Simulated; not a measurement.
AlGaAs$_{2}$: single-point calculation

System: AlGaAs$_{2}$ (4 atoms in the cell).
Method: DFT PBE, scalar-relativistic, plane waves, PAW, no spin polarisation.

The structure was made by swapping elements on the sites of another compound; it need not be a known phase. It belongs to a series of runs on one base structure; here: band edges sought over the zone. Figures and captions count atoms from 1; the log counts them from 0 in places.

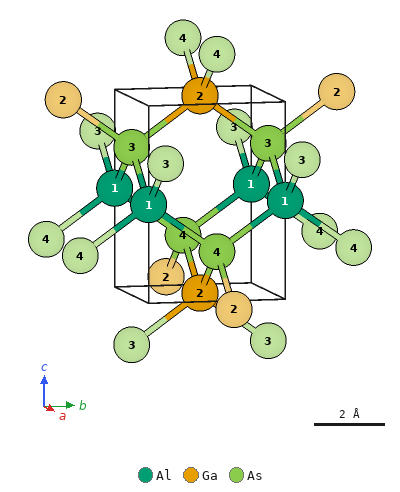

*The structure (ball-and-stick view of the cell of the calculation, seen slightly off an axis; neighbours outside the cell are drawn fainter; atoms are numbered from 1 in the order of the input). An atom can appear more than once, as a periodic image.*

Near neighbours in the periodic cell (some may lie outside the picture): Al has 4 As at 2.48 Å; Ga has 4 As at 2.49 Å; As has 2 Al at 2.48 Å and 2 Ga at 2.49 Å.

### Input file
```yaml
crystal:
  lattice:
    - [4.0592201538, 0.0, 0.0]
    - [0.0, 4.0592201538, 0.0]
    - [0.0, 0.0, 5.7309375497]
  atoms:
    - { symbol: Al, position: [0.0, 0.0, 0.5] }
    - { symbol: Ga, position: [0.5, 0.5, 0.0] }
    - { symbol: As, position: [0.5, 0.0, 0.7484265356] }
    - { symbol: As, position: [0.0, 0.5, 0.2515734644] }
basis:
  ecutwfc: 420
kpoints:
  mp_grid: { grid: [8, 8, 6] }
  band_path: { path: [VBM, CBM], npoints: 2 }
hamiltonian:
  xc: pbe
scf:
  occupations: { method: gaussian, width: 0.02 }
output:
  forces: true
  stress: true
  eigenvalues: true
checkpoint:
  read: start.run
  write: ck
  compress: false
  write_wavefunctions: false
  write_every: 100000
```

Run on 1 thread of Arm Neoverse N1, 16 GiB of memory available, shared host.

Command:
```bash
dft run input.yaml --threads 1 --pin off --max-ram 2560MiB --backend cpu --events-out ev --progress --plain --runs-dir out
```

### The program's output
```
Engine: dft, aarch64-unknown-linux-gnu
Pseudopotentials: kind: paw
Pseudopotential: Al, paw, valence charge 3, recommended cutoff 420 eV (normal), Al.paw
Pseudopotential: Ga, paw, valence charge 13, recommended cutoff 420 eV (normal), Ga.paw
Pseudopotential: As, paw, valence charge 15, recommended cutoff 420 eV (normal), As.paw
Functional definition: PBE
  parameter kappa = 0.804
  parameter beta = 0.06672455060314922
  exchange = pbe_x(kappa = kappa, mu = beta*pi^2/3)
  correlation = pbe_c(beta = beta)
Crystal: 4 atoms, lattice volume = 94.430 Å³
Basis set: ecut = 420 eV, 1875 PW (Γ), exchange–correlation on 60×60×80 points (8 copies of the dense FFT grid, shifted against one another)
Bands: 28, of which v1, the nominal top of the filled ones, is band 23 counted from 1 (22 counted from 0)
Symmetry: 8 space group operations
Space group: P-4m2 (ITA 115), of the structure as read, at distance tolerance 4.6e-5 Å
k-points: 60 of 384 (time reversal used)
Non-local potential: Al, projectors of the file, l = 0: 2, l = 1: 2, l = 2: 1
Non-local potential: Ga, projectors of the file, l = 0: 2, l = 1: 2, l = 2: 3, l = 3: 1
Non-local potential: As, projectors of the file, l = 0: 2, l = 1: 2, l = 2: 3, l = 3: 1
PAW form: soft (Blöchl's): semilocal exchange-correlation on the pseudo side does not see the compensation charge
PAW one-centre angular grid: Al, 110 points (default); XC on 64 Gauss nodes
PAW one-centre angular grid: Ga, 590 points (default); XC on 64 Gauss nodes
PAW one-centre angular grid: As, 590 points (default); XC on 64 Gauss nodes
Initial density: read from a saved state, or passed on in memory by an earlier SCF of this step, an earlier step, the calling program or the single point that the run made first
Initial wavefunctions: pseudopotential atomic-orbital guess
Functional: x = pbe(κ = 0.804, μ = 0.2195149727645171), c = pbe(β = 0.06672455060314922)
iter 1 solved again at ethr=1.61e-7 eV; its pass at ethr=3.10e-3 eV (dr2=7.40e-5 eV) is discarded
SCF iter   1: F=—  HF=-14034.459783 eV  |F-HF|=—  |Δ(HF+E_count)|=         —  Δρ=1.18e-6  dr2=1.10e-9  ethr=1.61e-7  ⟨swp⟩=2.6  Hψ=11154  notcnv=0
eigensolver tolerance schedule: the retry pair's looser diagonalisation over-reported the residual by 67574.69 of it (diagonalisation noise at an unbounded share of the residual, at the tolerance the schedule requests for it); recorded, not acted on — ethr = c·dr2/N_el stays at c = 1.0e-1
preconditioner: auto → Resta (q_TF=auto, 2.420 Å⁻¹)  ε∞=3.5  [insulator: Δε(μ)=0.862 eV  Ē_g=12.441 eV  σ=0.020 eV  W_gap=1.00  n_scr=20 (ndim 8)  ℏωp=19.5 eV  f_vac=0.040  D(μ)=0.00/eV (n_scr^D=0)  ε∞_Penn≈3.5]
SCF iter   2: F=-14034.459783 eV  HF=-14034.459783 eV  |F-HF|=2.18e-10  |Δ(HF+E_count)|=   9.89e-8  Δρ=7.06e-7  dr2=3.39e-10  ethr=2.38e-12  ⟨swp⟩=5.9  Hψ=6764  notcnv=0
SCF 1 converged in 2 iterations: F = -14034.459783 eV  dr2 = 3.39e-10
  greatest PAW one-centre occupation: 0.999 electrons in one spin orbital (limit 2), on the As atom at site 3 (counted from 0), in its partial waves of l = 2
NSCF: frozen V_eff on 40 k-points
NSCF: frozen V_eff on 40 k-points
NSCF: frozen V_eff on 40 k-points
NSCF: frozen V_eff on 40 k-points
NSCF: frozen V_eff on 15 k-points
NSCF: frozen V_eff on 14 k-points
NSCF: frozen V_eff on 12 k-points
NSCF: frozen V_eff on 5 k-points
NSCF: frozen V_eff on 5 k-points
NSCF: frozen V_eff on 5 k-points
NSCF: frozen V_eff on 5 k-points
NSCF: frozen V_eff on 3 k-points
SCF converged after 2 iterations
Free energy (F): -14034.459783 eV
Harris-Foulkes:  -14034.459783 eV  (|F-HF|=2.18e-10)
Internal energy: -14034.459783 eV  (E = F + TS)
E sigma→0 (E₀):  -14034.459783 eV
Fermi energy:    7.189037 eV
--- Per-component energies (eV) ---
  E_band       = -606.051811
  E_kinetic    = 343.925543
  E_local      = -6398.540845  (includes V_loc(G=0)·N_el)
  E_nonlocal   = -905.591893
  E_hartree    = 3275.624783
  E_xc         = -266.387886
  E_vxc        = -244.359467  (∫ρ·V_xc dr)
  E_paw        = -6127.718598  (= ΣΔE_a)
  E_vpaw       = 47.265743  (= ΣTr[D̂ρ^β])
  E_aug_tail   = -0.000101  (compensation charges beyond the density's cutoff)
  E_ewald      = -3955.770787
  E_smearing   = -0.000000  (= −TS)
  E_closure    = -0.000000  (closes the sum)
  Σ components = -14034.459783   (vs F -14034.459783, Δ=0.00e0)
--- Forces (eV/Å), atoms counted from 1 ---
  atom   1  Al     0.00000000     0.00000000     0.00000000
  atom   2  Ga     0.00000000     0.00000000     0.00000000
  atom   3  As     0.00000000     0.00000000    -0.00060376
  atom   4  As    -0.00000000     0.00000000     0.00060376
  max |Σ_I F_I| component: 6.59e-17 eV/Å
--- Stress (GPa, compression-positive) ---
       -0.002499       0.000000      -0.000000
        0.000000      -0.002499       0.000000
       -0.000000       0.000000      -0.001445
  P = ⅓ Tr σ = -0.0021 GPa (-0.021 kbar)
--- Band table (eV; the first three rows and the last of 60) ---
  k-point 0: bands = ["-27.9783", "-27.9783", "-27.9776", "-27.9773", "-27.9568", "-27.9560", "-27.9529", "-27.9529", "-27.9465", "-27.9465", "-7.8120", "-7.7457", "-7.7457", "-7.7098", "-7.6932", "-5.2721", "-3.1951", "0.8064", "4.4544", "4.4544", "6.7196", "6.7578", "6.7578", "7.6200", "8.3469", "8.8752", "10.7392", "10.7394"]
  k-point 1: bands = ["-27.9782", "-27.9782", "-27.9776", "-27.9773", "-27.9567", "-27.9560", "-27.9529", "-27.9529", "-27.9465", "-27.9465", "-7.8129", "-7.7458", "-7.7458", "-7.7096", "-7.6931", "-5.1794", "-3.4224", "1.1471", "4.5551", "4.5551", "5.7383", "6.4909", "6.4909", "8.1759", "8.7863", "9.1607", "10.4093", "11.1374"]
  k-point 2: bands = ["-27.9782", "-27.9782", "-27.9775", "-27.9774", "-27.9566", "-27.9562", "-27.9529", "-27.9529", "-27.9465", "-27.9465", "-7.8147", "-7.7460", "-7.7460", "-7.7091", "-7.6931", "-4.9118", "-3.9186", "1.9704", "4.4688", "4.8489", "4.8489", "5.9224", "5.9224", "8.4987", "9.5107", "9.7267", "10.0821", "12.0893"]
  k-point 59: bands = ["-27.9787", "-27.9784", "-27.9761", "-27.9761", "-27.9569", "-27.9569", "-27.9535", "-27.9530", "-27.9454", "-27.9454", "-7.7949", "-7.7949", "-7.7241", "-7.7111", "-7.6962", "-3.1609", "-3.1609", "0.5587", "1.5533", "3.5157", "3.6652", "3.8558", "3.8558", "11.2415", "11.2415", "11.3681", "12.0403", "12.2341"]
```

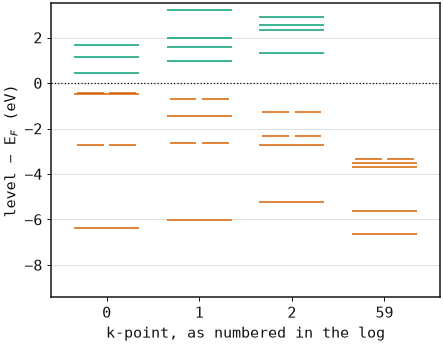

*Kohn–Sham levels near the Fermi level (dotted) at the few k-points that the log prints; levels within 0.02 eV of each other stand side by side.*

Among these points the highest filled and lowest empty levels are 0.86 eV apart, which is the gap on the mesh.

### Summary

- outcome: converged
- space group (tolerance 0.01 Å): P-4m2 (115)
- electrons treated: 46
- free energy: −14034.4598 eV
- Fermi energy: 7.189 eV
- gap on the k-point mesh: 0.86 eV
- gap on the band path: 0.86 eV
- pressure: 0.00 GPa
- largest force (length of the vector): 0.001 eV/Å
- wall time: 57 s
- peak memory: 0.4 GiB
